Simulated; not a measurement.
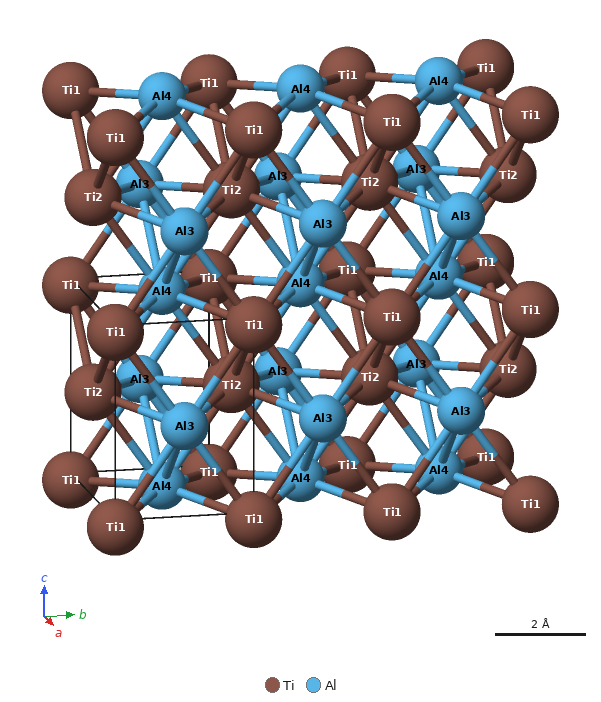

**Figure 1.** The structure as given in the input (ball-and-stick view of the cell of the calculation, set on other vectors, repeated 1 × 3 × 2, seen slightly off an axis; atoms are numbered from 1 in the order of the input). An atom can appear more than once, as a periodic image.

# Single-point calculation of TiAl

System: TiAl (4 atoms in the cell).
Method: DFT PBEsol, scalar-relativistic, plane waves, PAW, no spin polarisation.

The structure derives from a Materials Project entry. It belongs to a series of runs on one base structure; here: mode 1 (-121.0 1/cm) frozen in, largest displacement +0.163 A. Figures and captions count atoms from 1; the log counts them from 0 in places.

Log
```
Engine: dft, x86_64-unknown-linux-gnu
Pseudopotentials: kind: paw
Pseudopotential: Ti, paw, valence charge 12, recommended cutoff 420 eV (normal), Ti.paw
Pseudopotential: Al, paw, valence charge 3, recommended cutoff 420 eV (normal), Al.paw
Functional definition: PBEsol
  exchange = pbesol_x
  correlation = pbesol_c
Crystal: 4 atoms, lattice volume = 62.898 Å³
Basis set: ecut = 420 eV, 1243 PW (Γ), exchange–correlation on 48×60×60 points (8 copies of the dense FFT grid, shifted against one another)
Bands: 19, of which v1, the nominal top of the filled ones, is band 15 counted from 1 (14 counted from 0)
Symmetry: 8 space group operations
Space group: Pmma (ITA 51), of the structure as read, at distance tolerance 4.0e-5 Å
k-points: 704 of 3920
Non-local potential: Ti, projectors of the file, l = 0: 3, l = 1: 2, l = 2: 3, l = 3: 1
Non-local potential: Al, projectors of the file, l = 0: 2, l = 1: 2, l = 2: 1
PAW form: soft (Blöchl's): semilocal exchange-correlation on the pseudo side does not see the compensation charge
PAW frozen core: Ti, regenerated for the run's functional, and the local potential with it (the file was generated under x = pbe(κ = 0.804, μ = 0.2195149727645171), c = pbe(β = 0.06672455060314922))
PAW frozen core: Al, regenerated for the run's functional, and the local potential with it (the file was generated under x = pbe(κ = 0.804, μ = 0.2195149727645171), c = pbe(β = 0.06672455060314922))
PAW one-centre angular grid: Ti, 590 points (default); XC on 64 Gauss nodes
PAW one-centre angular grid: Al, 110 points (default); XC on 64 Gauss nodes
Initial density: superposition of atomic densities (neutral atoms: chi_scale 0, normalization atom), corrected by the library's trained network
Initial wavefunctions: pseudopotential atomic-orbital guess
Functional: x = pbesol(κ = 0.804, μ = 0.12345679012345678), c = pbesol(β = 0.046)
SCF iter   1: F=—  HF=-5998.067647 eV  |F-HF|=—  |Δ(HF+E_count)|=         —  Δρ=4.70e-3  dr2=2.08e-2  ethr=1.77e-3  ⟨swp⟩=5.4  Hψ=63633  notcnv=0
preconditioner: auto → Kerker (q_TF=auto, 2.412 Å⁻¹)  [metal: Δε(μ)=0.001 eV  Ē_g=3.834 eV  σ=0.150 eV  W_gap=0.00  n_scr=10 (ndim 8)  ℏωp=17.5 eV  f_vac=0.000  D(μ)=5.43/eV (n_scr^D=62)]
SCF iter   2: F=—  HF=-5998.063186 eV  |F-HF|=—  |Δ(HF+E_count)|=   4.46e-3  Δρ=2.75e-3  dr2=7.43e-3  ethr=6.94e-5  ⟨swp⟩=1.0  Hψ=19010  notcnv=0
SCF iter   3: F=—  HF=-5998.060951 eV  |F-HF|=—  |Δ(HF+E_count)|=   2.23e-3  Δρ=4.42e-4  dr2=2.02e-4  ethr=2.48e-5  ⟨swp⟩=2.0  Hψ=18166  notcnv=0
SCF iter   4: F=—  HF=-5998.060891 eV  |F-HF|=—  |Δ(HF+E_count)|=   6.06e-5  Δρ=1.72e-4  dr2=1.72e-5  ethr=6.73e-7  ⟨swp⟩=2.0  Hψ=18600  notcnv=0
SCF iter   5: F=—  HF=-5998.060836 eV  |F-HF|=—  |Δ(HF+E_count)|=   5.46e-5  Δρ=4.12e-5  dr2=1.10e-6  ethr=5.74e-8  ⟨swp⟩=2.9  Hψ=25418  notcnv=0
SCF iter   6: F=-5998.060836 eV  HF=-5998.060836 eV  |F-HF|=3.05e-8  |Δ(HF+E_count)|=   3.34e-7  Δρ=9.52e-6  dr2=5.40e-8  ethr=3.33e-10  ⟨swp⟩=8.5  Hψ=86299  notcnv=0
SCF 1 converged in 6 iterations: F = -5998.060836 eV  dr2 = 5.40e-8
  greatest PAW one-centre occupation: 0.999 electrons in one spin orbital (limit 2), on the Ti atom at site 1 (counted from 0), in its partial waves of l = 0
```

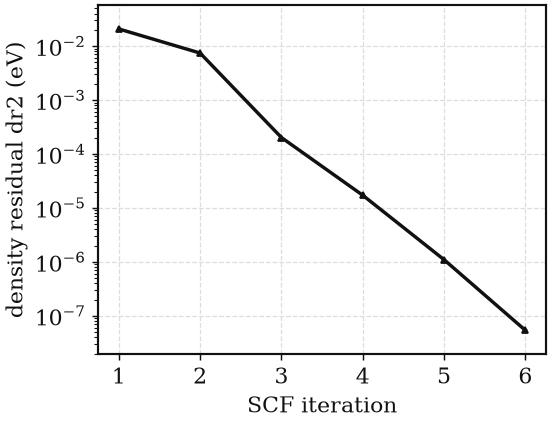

**Figure 2.** Convergence of the self-consistent field: density residual dr2 against the SCF iteration. The residual falls at every step.

```
SCF converged after 6 iterations
Free energy (F): -5998.060836 eV
Harris-Foulkes:  -5998.060836 eV  (|F-HF|=3.05e-8)
Internal energy: -5997.999599 eV  (E = F + TS)
E sigma→0 (E₀):  -5998.030218 eV
Entropy (-TS):   -0.061237 eV (-15.309 meV/atom)
Fermi energy:    11.518924 eV
--- Per-component energies (eV) ---
  E_band       = -316.751141
  E_kinetic    = 594.768260
  E_local      = -2036.113090  (includes V_loc(G=0)·N_el)
  E_nonlocal   = 41.442686
  E_hartree    = 868.397569
  E_xc         = -273.935976
  E_vxc        = -303.563000  (∫ρ·V_xc dr)
  E_paw        = -2955.918105  (= ΣΔE_a)
  E_vpaw       = -350.077013  (= ΣTr[D̂ρ^β])
  E_aug_tail   = 0.000228  (compensation charges beyond the density's cutoff)
  E_ewald      = -2236.958216
  E_core_change = 0.317047  (= ΣΔE_core)
  E_smearing   = -0.061237  (= −TS)
  E_closure    = 0.000000  (closes the sum)
  Σ components = -5998.060836   (vs F -5998.060836, Δ=0.00e0)
--- Forces (eV/Å), atoms counted from 1 ---
  atom   1  Ti     0.00000000    -0.03384630    -0.03384630
  atom   2  Ti     0.00000000     0.03384630     0.03384630
  atom   3  Al     0.00000000    -0.13464317    -0.13464317
  atom   4  Al     0.00000000     0.13464317     0.13464317
  max |Σ_I F_I| component: 2.78e-17 eV/Å
--- Stress (GPa, compression-positive) ---
       -2.387136      -0.000000      -0.000000
       -0.000000       1.869828       1.936262
        0.000000       1.936262       1.869828
  P = ⅓ Tr σ = 0.4508 GPa (4.508 kbar)
--- Band table (eV; the first three rows and the last of 704) ---
  k-point 0: bands = ["-44.9683", "-44.9234", "-21.4667", "-21.4278", "-21.2825", "-21.2572", "-21.2511", "-21.2406", "2.2678", "6.6279", "9.3774", "9.4836", "10.1538", "10.2026", "10.3418", "12.3175", "12.3628", "13.4129", "13.5607"]
  k-point 1: bands = ["-44.9677", "-44.9239", "-21.4655", "-21.4271", "-21.2820", "-21.2582", "-21.2527", "-21.2411", "2.3092", "6.5810", "9.1954", "9.4929", "10.1843", "10.2143", "10.5133", "12.3139", "12.3735", "13.4027", "13.5029"]
  k-point 2: bands = ["-44.9660", "-44.9256", "-21.4619", "-21.4250", "-21.2805", "-21.2609", "-21.2573", "-21.2427", "2.4327", "6.4194", "8.9326", "9.5199", "10.1798", "10.2455", "10.8598", "12.3050", "12.4042", "13.2139", "13.3572"]
  k-point 703: bands = ["-44.9295", "-44.9295", "-21.4511", "-21.4511", "-21.4387", "-21.4387", "-21.2169", "-21.2169", "6.5643", "6.5643", "9.3584", "9.3584", "9.4697", "9.4697", "10.3620", "10.3620", "12.3502", "12.3502", "12.5197"]
```

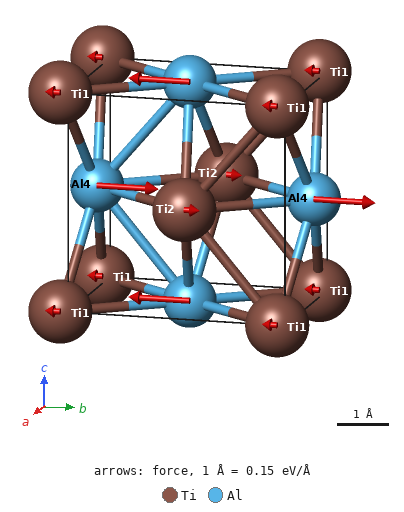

**Figure 3.** Forces on the atoms as red arrows (ball-and-stick view of the cell of the calculation, seen slightly off an axis; atoms are numbered from 1 in the order of the input). The largest act on Al3, Al4 (0.19 eV/Å). The geometry is not a stationary point of this energy.

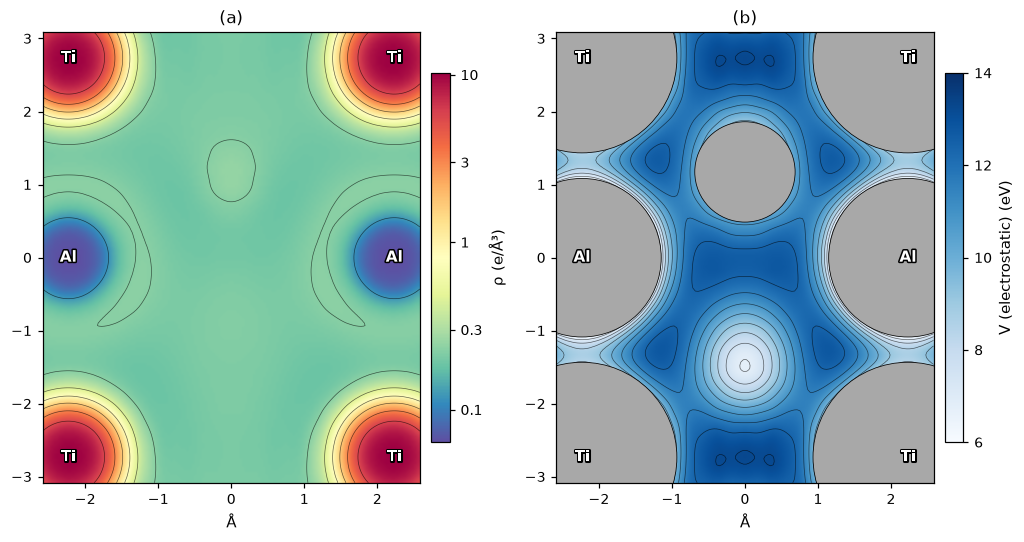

**Figure 4.** (a) valence charge density (pseudo); (b) electrostatic potential energy of an electron on the (011) plane of the conventional cell. Grey discs, where drawn, cover atomic cores. The section cuts through Ti and Al sites. Ti–Al (2.74 Å): ρ is about 0.21 e/Å³ halfway. Away from the nuclei the density in this plane falls to 0.18 e/Å³ at its lowest. Outside the cores the potential energy rises away from the atoms and is highest about 1.6 Å from the nearest atoms; outside the discs it spans about 7 eV, and its zero is arbitrary. The fields are those of the smooth PAW valence density.

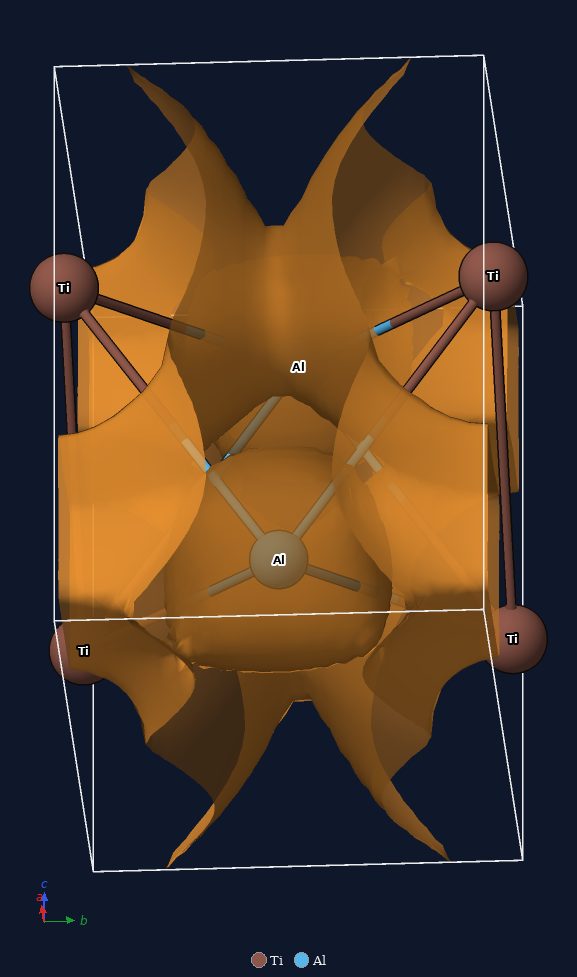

**Figure 5.** Isosurface of the ELF at 0.5 (orange), seen at an oblique angle. Core shells and regions of very low density are left out. Sticks mark near contacts. The outline is the cell set on symmetry axes. The ELF exceeds this value in one network that runs through the whole crystal, counted in one cell of 4 atoms.  Values along the shortest contacts: Ti–Al (2.73 Å): the ELF is about 0.30 at the midpoint; no shared electron pair.

This output came from the following input.

Input file
```yaml
crystal:
  lattice:
    - [-3.1564740774, 0.0, 0.0]
    - [0.0, 3.1564740774, 3.1564740774]
    - [0.0, 3.1564740774, -3.1564740774]
  atoms:
    - { symbol: Ti, position: [1.0, -0.0358978049, 0.0] }
    - { symbol: Ti, position: [1.0, 0.5358978049, 0.5] }
    - { symbol: Al, position: [0.5, 0.4635970868, 0.0] }
    - { symbol: Al, position: [0.5, 0.0364029132, 0.5] }
basis:
  ecutwfc: 420
kpoints:
  mp_grid: { grid: [20, 14, 14] }
hamiltonian:
  xc: pbesol
scf:
  occupations: { method: gaussian, width: 0.15 }
output:
  forces: true
  stress: true
  eigenvalues: true
  write_density: true
  write_potential: true
  elf: true
  volumetric_format: npy
```

Run as:
```bash
dft run input.yaml --threads 2 --pin off --max-ram 5120MiB --backend cpu --events-out ev --progress --plain --runs-dir out
```

Summary

| quantity | value |
| --- | --- |
| outcome | converged |
| space group (tolerance 0.01 Å) | Pmma (51) |
| electrons treated | 30 |
| free energy | −5998.0608 eV |
| Fermi energy | 11.519 eV |
| gap on the k-point mesh | none (metallic) |
| pressure | 0.45 GPa |
| largest force (length of the vector) | 0.190 eV/Å |
| hardware | 2 threads of AMD EPYC (Zen 5), 64 GiB of memory available, shared host |
| wall time | 8.9 s (CPU time 17 s) |
| peak memory | 0.91 GiB |
